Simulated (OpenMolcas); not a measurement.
# Multiconfigurational calculation for V⁴⁺

- system: V⁴⁺, among 4 point charges of −1.5 e at 2.14 Å, tetrahedron (Td), whose field is part of the energies.
- method: state-averaged CASSCF, active space 1 electron in the shell 3d, basis ANO-RCC-VDZP, DKH2 scalar Hamiltonian, spin-orbit coupling by RASSI with atomic mean-field integrals (OpenMolcas)

**Input file**
```
&GATEWAY
Coord
1

V 0.0 0.0 0.0
Basis=ANO-RCC-VDZP
Group=NoSym
NoMove
AngMom=0.0 0.0 0.0
AMFI
XField
4 Angstrom 0
1.235530 1.235530 1.235530 -1.500000
1.235530 -1.235530 -1.235530 -1.500000
-1.235530 1.235530 -1.235530 -1.500000
-1.235530 -1.235530 1.235530 -1.500000
&SEWARD
&RASSCF
FileOrb=start.orb
Symmetry=1
Spin=2
nActEl=1 0 0
Inactive=9
Ras2=5
CIRoot=5 5 1
SDav=5
CIMx=300
Iter=120 100
PrWF=0.3
OrbListing=Nothing
MaxOrb=0
>>> COPY $Project.JobIph JOB001
&RASSI
NrOfJobIphs=1 5
1 2 3 4 5
IphNames
JOB001
EJob
SpinOrbit
DIPRint=1.0
SOCoupling=1000.0
Subsets=2
Property=9
'ANGMOM' 1 'ANGMOM' 2 'ANGMOM' 3 'MLTPL  1' 1 'MLTPL  1' 2 'MLTPL  1' 3
'AMFI' 1 'AMFI' 2 'AMFI' 3
SOProperty=3
'ANGMOM' 1 'ANGMOM' 2 'ANGMOM' 3
```

The file start.orb holds starting orbitals from an earlier step. A driver script formed the levels outside the program, from RASSI's spin-orbit matrix and the active-space energies, averaged over the components of each term or state.

Run as:
```bash
OMP_NUM_THREADS=1 MOLCAS_MEM=1689 MOLCAS_PROJECT=a pymolcas a.inp > a.log  # once for each step of the input, in one work folder
```

**Log (extracts)**
```
--- SEWARD ---
Basis set label: V.ANO-RCC...5S4P2D1F.

      Electronic valence basis set:
      ------------------
      Associated Effective Charge  23.000000 au
      Associated Actual Charge     23.000000 au
      Nuclear Model: Point charge

      Shell  nPrim  nBasis  Cartesian Spherical Contaminant
         s      21       5        X
         p      15       4        X
         d      10       2                 X
         f       6       1                 X
                  Relativistic Douglas-Kroll-Hess integrals:
                    - DKH order of Hamiltonian: 2
                    - DKH order of Properties : 0
                  Atomic mean-field integrals
--- RASSCF ---
Wave function specifications:
      -----------------------------

      Number of closed shell electrons          18
      Number of electrons in active shells       1
      Max number of holes in RAS1 space          0
      Max nr of electrons in RAS3 space          0
      Number of inactive orbitals                9
      Number of active orbitals                  5
      Number of secondary orbitals              20
      Spin quantum number                      0.5
      State symmetry                             1
Orbital specifications:
      -----------------------

      Symmetry species                           1
                                                 a
      Frozen orbitals                            0
      Inactive orbitals                          9
      Active orbitals                            5
      RAS1 orbitals                              0
      RAS2 orbitals                              5
      RAS3 orbitals                              0
      Secondary orbitals                        20
      Deleted orbitals                           0
      Number of basis functions                 34
      Number of CSFs                             5
      Number of root(s) required                 5
      Iter CI   SX   CI       RASSCF       Energy    max ROT     max BLB   max BLB  Level Ln srch  Step   QN
          iter iter root      energy       change     param      element    value   shift minimum  type update
 Nr of preliminary CI iterations:   1
        1   1    7    0  -950.34397127    0.00E+00  -3.38E-01*   7  20 1 -5.27E-01*  0.00   0.00    SX    NO
        2   1    6    0  -950.61676987   -2.73E-01*  5.40E-02    8  21 1  8.29E-02*  0.05   0.00    SX    NO
        3   1    5    0  -950.62071168   -3.94E-03* -2.48E-02    9  22 1 -1.22E-02*  0.01   0.00    SX    NO
        4   1    5    0  -950.62108195   -3.70E-04*  9.91E-03    9  22 1  5.06E-03*  0.02   0.00    SX    NO
        5   1    5    0  -950.62114013   -5.82E-05* -3.44E-03    9  22 1 -1.93E-03*  0.01   0.69    QN   YES
        6   1    4    0  -950.62115610   -1.60E-05* -6.34E-04    9  22 1 -1.41E-04*  0.02   0.99    QN   YES
        7   1    4    0  -950.62115625   -1.43E-07*  2.01E-04    8  21 1  9.39E-05   0.02   0.66    QN   YES
        8   1    3    0  -950.62115630   -5.36E-08* -4.69E-06    8  13 1  1.89E-05   0.02   1.02    QN   YES
        9   1    3    0  -950.62115630   -3.70E-10   2.33E-06    9  10 1  6.21E-06   0.02   1.44    QN   YES
      Convergence after  9 iterations
       10   1    3    0  -950.62115630   -4.39E-11   2.33E-06   12  25 1  1.53E-07   0.02   1.44    QN   YES
      Natural orbitals and occupation numbers for root  1
      sym 1:   0.000000  -0.000000   1.000000   0.000000  -0.000000
      Natural orbitals and occupation numbers for root  2
      sym 1:   0.000000  -0.000000   0.000000   0.000000   1.000000
      Natural orbitals and occupation numbers for root  3
      sym 1:   1.000000   0.000000   0.000000   0.000000  -0.000000
::    RASSCF root number  1 Total energy:   -950.62373208
::    RASSCF root number  2 Total energy:   -950.62373208
::    RASSCF root number  3 Total energy:   -950.61943911
::    RASSCF root number  4 Total energy:   -950.61943911
::    RASSCF root number  5 Total energy:   -950.61943911
--- RASSI ---
SPIN-FREE ENERGIES:
  (Shifted by EMIN (a.u.) =       -950.6237320803)

 SF State       Relative EMIN(au)   Rel lowest level(eV)    D:o, cm**(-1)      L_eff

     1             0.0000000000        0.0000000000              0.0000         2.0
     2             0.0000000000        0.0000000000              0.0000         2.0
     3             0.0042929684        0.1168176219            942.1977         2.0
     4             0.0042929684        0.1168176219            942.1977         2.0
     5             0.0042929684        0.1168176219            942.1977         2.0
     Dipole printing threshold changed to   1.00000000E+00

++ Dipole transition strengths (spin-free states):
   -----------------------------------------------
     for osc. strength at least  1.00000000E+00

  ( Max oscillator strength is only    3.6907022742950332E-009 )
--
Eigenvalues of complex Hamiltonian:
   -----------------------------------
  (Shifted by EMIN (a.u.) =       -950.6237320803)

 SO State       Relative EMIN(au)   Rel lowest level(eV)    D:o, cm**(-1)     J-value

     1            -0.0004188149        0.0000000000              0.0000         1.1
     2            -0.0004188149        0.0000000000              0.0000         1.6
     3            -0.0004188149        0.0000000000              0.0000         1.6
     4            -0.0004188149        0.0000000000              0.0000         1.4
     5             0.0041726334        0.1249396722           1007.7064         2.0
     6             0.0041726334        0.1249396722           1007.7064         2.0
     7             0.0041726334        0.1249396722           1007.7064         1.5
     8             0.0041726334        0.1249396722           1007.7064         1.5
     9             0.0053712682        0.1575561852           1270.7763         2.0
    10             0.0053712682        0.1575561852           1270.7763         2.0
Weights of the five most important spin-orbit-free states for each spin-orbit state.

 SO State  Total energy (au)           Spin-free states, spin, and weights
 -------------------------------------------------------------------------------------------------------
    1        -0.000419       2 0.5  0.7711    1 0.5  0.1376    3 0.5  0.0393    5 0.5  0.0389    4 0.5  0.0130
    2        -0.000419       2 0.5  0.4845    1 0.5  0.4243    5 0.5  0.0598    4 0.5  0.0190    3 0.5  0.0124
    3        -0.000419       1 0.5  0.5700    2 0.5  0.3388    3 0.5  0.0365    4 0.5  0.0359    5 0.5  0.0187
    4        -0.000419       1 0.5  0.6857    2 0.5  0.2231    4 0.5  0.0537    3 0.5  0.0334    5 0.5  0.0041
    5         0.004173       5 0.5  0.5991    3 0.5  0.1653    4 0.5  0.1444    2 0.5  0.0560    1 0.5  0.0352
    6         0.004173       5 0.5  0.6003    3 0.5  0.1567    4 0.5  0.1518    2 0.5  0.0548    1 0.5  0.0364
    7         0.004173       4 0.5  0.4540    3 0.5  0.4481    1 0.5  0.0547    2 0.5  0.0365    5 0.5  0.0067
    8         0.004173       4 0.5  0.4615    3 0.5  0.4417    1 0.5  0.0561    2 0.5  0.0351    5 0.5  0.0056
    9         0.005371       3 0.5  0.3333    5 0.5  0.3333    4 0.5  0.3333    1 0.5  0.0000    2 0.5  0.0000
   10         0.005371       3 0.5  0.3333    4 0.5  0.3333    5 0.5  0.3333    2 0.5  0.0000    1 0.5  0.0000
 -------------------------------------------------------------------------------------------------------
```

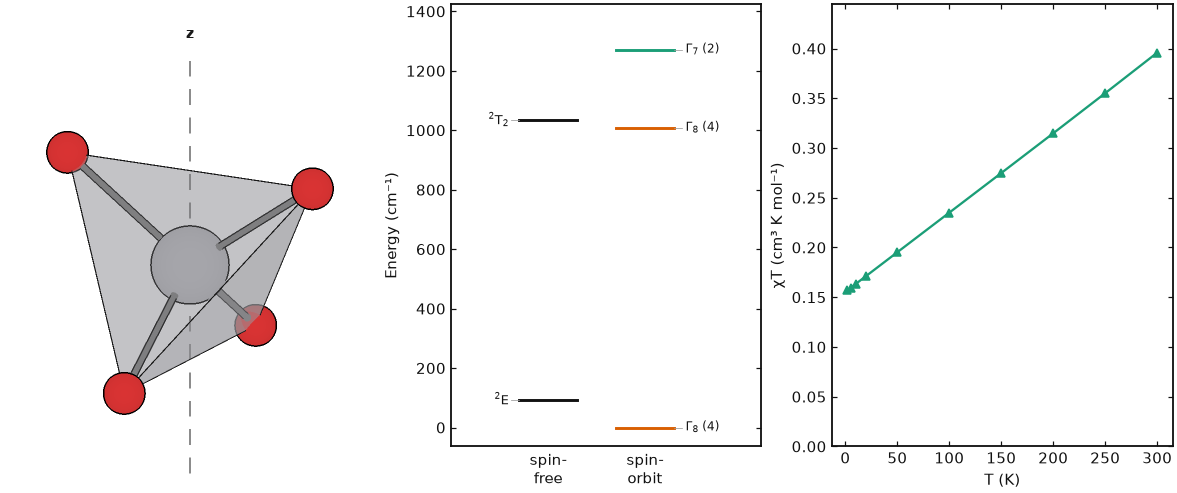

*V⁴⁺ (3d) among 4 point charges of −1.5 e at 2.14 Å, arranged as: tetrahedron (Td), with its levels and susceptibility. Labels give the representation in O, Td, D4 or D3 as the site allows (double group for half-integer spin) where it could be assigned and, in brackets, the degeneracy; spin-free states, where drawn, share the zero of the spin-orbit levels. Powder susceptibility by Van Vleck's formula.*

The ground level is Γ₈, 4-fold degenerate, 100 % from states of spin multiplicity 2. The next level lies at 1,010 cm⁻¹ (Γ₈). The lowest spin-free state is ²E, from the free-ion D term; of the same spin there follows at 942 cm⁻¹ (²T₂) above it. A ligand-field fit to the spin-free states gives |10Dq| = 942 cm⁻¹. χT is 0.157 cm³ K mol⁻¹ at 2 K and 0.396 at 300 K, an effective moment of 1.78 μB.

**Key numbers**

```
                                 quantity                      value
                                  outcome                  converged
      energy of the lowest spin-free term         −950.62373 hartree
    energy of the lowest spin-orbit level         −950.62415 hartree
largest spread among components of a term                   0.0 cm⁻¹
                                 hardware  1 CPU thread, shared host
                                wall time                      1.7 s
```

**Notes**

Caveats: point charges lack covalency, field too small at true ligand charges.
